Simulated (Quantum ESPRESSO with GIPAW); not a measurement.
# Chemical-shift anisotropy of ¹⁹F in K₃GaF₆

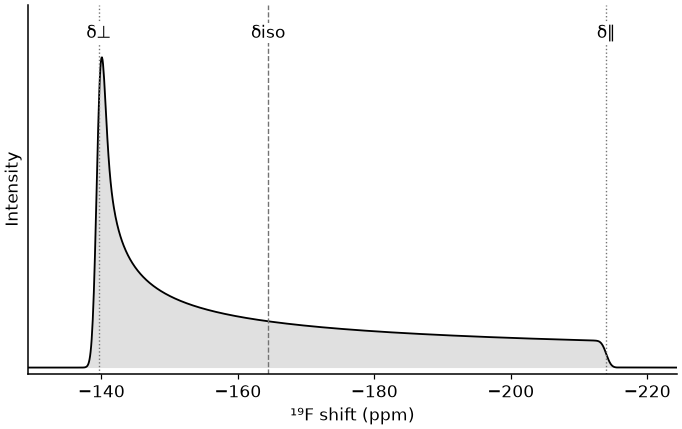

K₃GaF₆ (space group Fm3̄m, No. 225). Shieldings were computed by the GIPAW method with PBE in Quantum ESPRESSO, with the atoms as given. A straight line, fitted to 7 measured shifts of other solids with a scatter of 6.5 ppm, turns shielding into shift; the zero is CFCl₃. The plot shows what the F site would give in a powder that doesn't spin, from the shielding tensor alone; couplings to other nuclei are left out, and 1.4 ppm of broadening is added. The tensor is scaled by the slope of the line, as the shift is.

Each F atom has one Ga and five K at 1.82 to 3.08 Å. Two of the three principal shifts coincide, so the pattern has one high edge at δ⊥ = −139.6 ppm, where the field lies across the unique axis, and runs out at δ∥ = −214.0 ppm, where it lies along it. Far more crystallites have the axis across the field than along it, which is why the edge at δ⊥ is the high one. The span is 74.4 ppm and the skew 1.00. Fast spinning at the magic angle would gather all this into one line at the mean, −164.4 ppm. The most shielded direction (δ₃₃) points along the short bond to Ga.

Measured cost of this study's runs, whether or not they are used above (PBE, K3GaF6, 10 atoms, k-mesh 3×3×3, cutoff 70 Ry), all on 4 MPI ranks of Arm Neoverse V1, shared host:

| program | run | wall time |
| --- | --- | --- |
| Quantum ESPRESSO's pw.x | SCF | 38 s |
| Quantum ESPRESSO's gipaw.x | NMR shieldings | 6.8 min |

Each time is that of one step. Some steps read the files of earlier runs, which need not all be listed here.

[This study's Quantum ESPRESSO runs used a patched development version (8.0dev).]
